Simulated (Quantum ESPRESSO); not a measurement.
## SrFe2As2: energy over the lowest, antiferro +- against volume, fitted and tested on a withheld row

System: SrFe2As2, 1 Sr, 2 Fe and 2 As in the cell, space group I4/mmm. From the study “SrFe2As2: magnetism against volume”.

Method: PBE; plane waves with GBRV 1.5 PBE potentials (Quantum ESPRESSO 7.5). Settings shared by all rows: cutoff 544.23 eV, 10×10×10 k-mesh, fermi-dirac occupations, smearing width 0.05 eV. Dashes mark runs that did not finish or were not started for lack of time.

Results; the value marked ? is withheld:

```
volume (factor)  energy over the lowest, antiferro +- (meV an atom)
           0.92                                               27.31
           0.96                                                6.15
              1                                                0.00
           1.04                                                   ?
           1.08                                               23.56
```

Q: Choose a law, fit it, and give the withheld energy over the lowest, antiferro +- (volume = 1.04 factor).

**Law.** Energy against volume follows the Birch–Murnaghan form, which is a polynomial in the Eulerian strain: second order (which fixes B′ at 4), a parabola in t = (V/1)^(−2/3) − 1. In symbols, E = c0 + c1 t + c2 t², with energy over the lowest, antiferro +- in meV an atom.

**Fit.** Least squares on 4 rows gives c0 = 0.086274, c1 = -27.5999 and c2 = 8826.08.

```
volume (factor)          t  computed     fit  computed − fit
           0.92   0.057162     27.31  27.348          -0.038
           0.96   0.027588      6.15   6.043           0.107
              1          0      0.00   0.086          -0.086
           1.08  -0.050013     23.56  23.544           0.016
```

The slope vanishes at t = 0.001564, so the minimum lies at V = 1 × (1 + t)^(−3/2) = 0.9977. That is the minimum of this magnetic state alone.

Shape and fractional positions are held, so this modulus can lie above that of a cell free to relax.

**Prediction.** At volume = 1.04 factor, t = -0.025808, so the law predicts 6.677 meV an atom. The computed value is 6.57 meV an atom, 0.107 below the prediction. The row lies between fitted rows, so this is an interpolation.

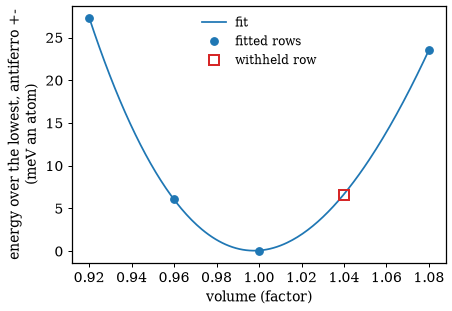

The rows, the fitted law and the withheld row.

Measured cost of this study's runs, whether or not they are used above (Quantum ESPRESSO's pw.x, SrFe2As2, 5 atoms, k-mesh 10×10×10, cutoff 544.2 eV), all on 4 MPI ranks of Arm Neoverse V1, shared host:

| run | level | runs | wall time |
| --- | --- | --- | --- |
| SCF | PBE, spin-polarised | 9 | 6.7 to 12 min each |
| SCF | PBE | 5 | 2.7 to 3.1 min each |
| SCF (stopped at its time limit) | PBE, spin-polarised | 1 | 20 min |

[Logs and program files are shortened in this print: banners, set-up blocks, solver, clock and traceback lines can be left out without a mark of their own.]

[Logs are printed without paths, hosts, clocks, repeated set-up lines and the standing remarks that a program may print on its own settings, such as how far it seeks lower states.]

[Hosts, paths, dates, database ids (printed as entryN), source tags and the programs' standing remarks are cut or masked in the printed files.]

[Where a cell is said to come from a database of computed structures, the database is the Materials Project.]
